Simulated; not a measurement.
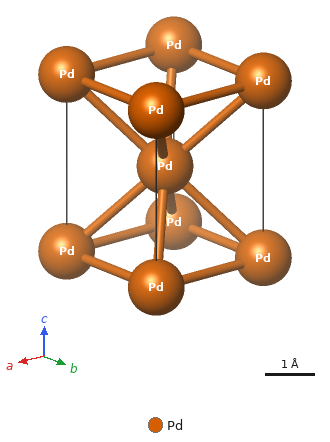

**Figure 1.** The structure (ball-and-stick view of the reduced cell, seen at an oblique angle).

**Pd: single-point calculation**

The run: single-point calculation of Pd (2 atoms in the cell). Method and program: DFT, PBE, plane waves, PAW, no spin polarisation.

The structure derives from a Materials Project entry.

## Input file
```yaml
crystal:
  lattice:
    - [3.8679391391, 0.0, -0.0031112079]
    - [0.0, 3.8679403904, 0.0]
    - [-1.9355916808, 0.0, 2.0276067429]
  atoms:
    - { symbol: Pd, position: [0.0, 0.0, 0.0] }
    - { symbol: Pd, position: [0.5, 0.5, 0.0] }
basis:
  ecutwfc: 420
  ecutrho_ratio: 4
  xc_grid: 3
kpoints:
  mp_grid: { grid: [9, 9, 17] }
hamiltonian:
  xc: pbe
scf:
  occupations: { method: gaussian, width: 0.1 }
output:
  forces: true
  eigenvalues: true
  stress: true
accuracy: low
```

Hardware: 4 threads of Arm Neoverse V2, 128 GiB of memory available, shared host.

Command:
```bash
dft run input.yaml --threads 4 --pin off --max-ram 8192MiB --backend cpu --events-out ev --progress --plain --runs-dir out
```

## Output
```
Engine: dft, aarch64-unknown-linux-gnu
Pseudopotentials: kind: paw
Pseudopotential: Pd, paw, valence charge 18, recommended cutoff 420 eV (normal), Pd.paw
Functional definition: PBE
  parameter kappa = 0.804
  parameter beta = 0.06672455060314922
  exchange = pbe_x(kappa = kappa, mu = beta*pi^2/3)
  correlation = pbe_c(beta = beta)
Crystal: 2 atoms, lattice volume = 30.312 Å³
Basis set: ecut = 420 eV, 593 PW (Γ), exchange–correlation on 81×81×60 points (27 copies of the dense FFT grid, shifted against one another)
Bands: 22, of which v1, the nominal top of the filled ones, is band 18 counted from 1 (17 counted from 0)
Symmetry: 8 space group operations
Space group: C2/m (ITA 12), of the structure as read, at distance tolerance 3.1e-5 Å
k-points: 385 of 1377
Non-local potential: Pd, projectors of the file, l = 0: 2, l = 1: 2, l = 2: 2, l = 3: 1
PAW form: soft (Blöchl's): semilocal exchange-correlation on the pseudo side does not see the compensation charge
PAW one-centre angular grid: Pd, 590 points (default); XC on 64 Gauss nodes
Initial density: superposition of atomic densities (neutral atoms: chi_scale 0, normalization atom), corrected by the library's trained network
Initial wavefunctions: pseudopotential atomic-orbital guess
Functional: x = pbe(κ = 0.804, μ = 0.2195149727645171), c = pbe(β = 0.06672455060314922)
SCF iter   1: F=—  HF=-13945.701299 eV  |F-HF|=—  |Δ(HF+E_count)|=         —  Δρ=4.11e-3  dr2=2.33e-3  ethr=1.77e-3  ⟨swp⟩=5.0  Hψ=38126  notcnv=0
preconditioner: auto → Kerker (q_TF=auto, 2.808 Å⁻¹)  [metal: Δε(μ)=0.001 eV  Ē_g=9.135 eV  σ=0.100 eV  W_gap=0.01  n_scr=14 (ndim 8)  ℏωp=30.2 eV  f_vac=0.000  D(μ)=4.96/eV (n_scr^D=90)]
SCF iter   2: F=—  HF=-13945.701249 eV  |F-HF|=—  |Δ(HF+E_count)|=   5.02e-5  Δρ=2.10e-3  dr2=5.25e-4  ethr=6.47e-6  ⟨swp⟩=1.0  Hψ=11633  notcnv=0
SCF iter   3: F=—  HF=-13945.701380 eV  |F-HF|=—  |Δ(HF+E_count)|=   1.31e-4  Δρ=3.24e-4  dr2=2.25e-5  ethr=1.46e-6  ⟨swp⟩=2.5  Hψ=11960  notcnv=0
SCF iter   4: F=—  HF=-13945.701373 eV  |F-HF|=—  |Δ(HF+E_count)|=   6.70e-6  Δρ=8.26e-5  dr2=1.26e-6  ethr=6.25e-8  ⟨swp⟩=2.5  Hψ=12020  notcnv=0
iter 5 did not close the SCF: its close was put off for the readings that it lacked (scf_convergence_deferred on its scf_iter line)
SCF iter   5: F=-13945.701373 eV  HF=-13945.701373 eV  |F-HF|=1.49e-8  |Δ(HF+E_count)|=   3.74e-7  Δρ=1.56e-5  dr2=4.81e-8  ethr=3.49e-9  ⟨swp⟩=1.8  Hψ=11051  notcnv=0
SCF iter   6: F=-13945.701373 eV  HF=-13945.701373 eV  |F-HF|=5.09e-11  |Δ(HF+E_count)|=   1.71e-8  Δρ=4.22e-6  dr2=3.41e-9  ethr=1.33e-10  ⟨swp⟩=2.0  Hψ=26990  notcnv=0
SCF 1 converged in 6 iterations: F = -13945.701373 eV  dr2 = 3.41e-9
  greatest PAW one-centre occupation: 0.999 electrons in one spin orbital (limit 2), on the Pd atom at site 1 (counted from 0), in its partial waves of l = 0
```

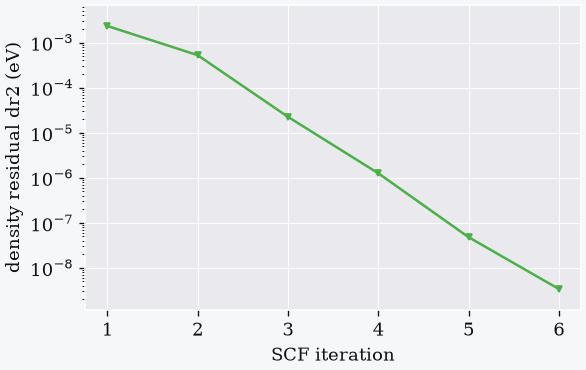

**Figure 2.** Convergence of the self-consistent field: density residual dr2 against the SCF iteration. The residual falls at every step.

```
SCF converged after 6 iterations
Free energy (F): -13945.701373 eV
Harris-Foulkes:  -13945.701373 eV  (|F-HF|=5.09e-11)
Internal energy: -13945.676566 eV  (E = F + TS)
E sigma→0 (E₀):  -13945.688969 eV
Entropy (-TS):   -0.024808 eV (-12.404 meV/atom)
Fermi energy:    19.087456 eV
--- Per-component energies (eV) ---
  E_band       = -295.099560
  E_kinetic    = 1026.775497
  E_local      = -3574.115295  (includes V_loc(G=0)·N_el)
  E_nonlocal   = 434.332520
  E_hartree    = 1449.834471
  E_xc         = -337.199958
  E_vxc        = -423.048105  (∫ρ·V_xc dr)
  E_paw        = -7500.390363  (= ΣΔE_a)
  E_vpaw       = -658.715464  (= ΣTr[D̂ρ^β])
  E_aug_tail   = 0.000443  (compensation charges beyond the density's cutoff)
  E_ewald      = -5444.913880
  E_smearing   = -0.024808  (= −TS)
  E_closure    = 0.000000  (closes the sum)
  Σ components = -13945.701373   (vs F -13945.701373, Δ=0.00e0)
--- Forces (eV/Å), atoms counted from 1 ---
  atom   1  Pd    -0.00000000     0.00000000    -0.00000000
  atom   2  Pd    -0.00000000     0.00000000    -0.00000000
  max |Σ_I F_I| component: 6.58e-29 eV/Å
--- Stress (GPa, compression-positive) ---
        2.945536      -0.000000      -0.022817
       -0.000000       2.990657      -0.000000
       -0.022819      -0.000000      -0.012785
  P = ⅓ Tr σ = 1.9745 GPa (19.745 kbar)
--- Band table (eV; the first three rows and the last of 385) ---
  k-point 0: bands = ["-64.9434", "-64.8754", "-30.8265", "-30.6394", "-30.5847", "-30.4664", "-30.4652", "-30.4573", "12.1580", "13.9290", "14.2230", "16.1029", "16.5318", "16.5323", "17.6869", "18.1387", "19.0272", "19.2211", "19.5421", "22.7542", "29.9756", "31.7444"]
  k-point 1: bands = ["-64.9415", "-64.8754", "-30.8203", "-30.6458", "-30.5850", "-30.4715", "-30.4705", "-30.4670", "12.3125", "14.0227", "14.3179", "16.0268", "16.6033", "16.6039", "17.5983", "18.1680", "18.7752", "18.8959", "19.5422", "23.3056", "29.9300", "31.5476"]
  k-point 2: bands = ["-64.9359", "-64.8754", "-30.8025", "-30.6638", "-30.5855", "-30.5040", "-30.4821", "-30.4800", "12.7578", "14.2794", "14.6004", "15.8145", "16.8145", "16.8151", "17.3646", "17.8756", "18.2527", "18.5447", "19.5426", "24.5162", "29.8053", "30.8322"]
  k-point 384: bands = ["-64.8980", "-64.8942", "-30.8215", "-30.8094", "-30.5442", "-30.5296", "-30.5120", "-30.5015", "14.1485", "14.2563", "16.0901", "16.1794", "16.6528", "16.6657", "17.8823", "18.1770", "18.6835", "18.9372", "19.9140", "21.0843", "26.9016", "27.8831"]
```

## Summary

| quantity | value |
| --- | --- |
| outcome | converged |
| space group (tolerance 0.01 Å) | I4/mmm (139) |
| electrons treated | 36 |
| free energy | −13945.7014 eV |
| Fermi energy | 19.087 eV |
| gap on the k-point mesh | none (metallic) |
| pressure | 1.97 GPa |
| largest force (length of the vector) | under 0.001 eV/Å |
| wall time | 3.4 s (CPU time 11 s) |
| peak memory | 0.46 GiB |

## Remarks

Settings chosen away from the usual ones: basis.ecutrho_ratio set to 4; basis.xc_grid set to 3; accuracy set to low. These settings are looser than, or depart from, a standard set-up, so the numbers are not reference values for this system. The input asks for low accuracy.
